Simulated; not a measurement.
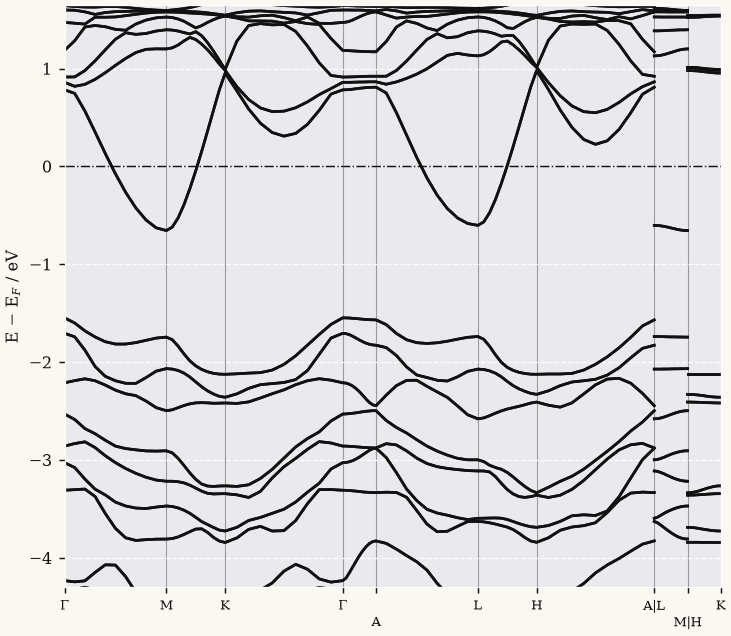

Band structure of La$_{2}$AsI$_{2}$, space group P-3m1 (No. 164), 5 atoms in the cell, La2AsI2 type. Level of theory: DFT PBEsol, spin-orbit coupling, plane waves, PAW, 8×8×4 k mesh, Gaussian smearing of 0.05 eV. Energies are counted from the Fermi level.

A metal: 2 spinor bands cross the Fermi level along this path (the two partners of a degenerate pair count as two). Bands cross the Fermi level on Γ–M, M–K, A–L and L–H, and not on K–Γ, Γ–A, H–A, L–M and H–K. At A the nearest levels lie 1.57 eV below and 0.81 eV above the Fermi level.

Timing: the PBEsol single point with spin-orbit coupling behind this needed 2.4 min (wall time) on 8 threads of Arm Neoverse V2. Shared host; development build.
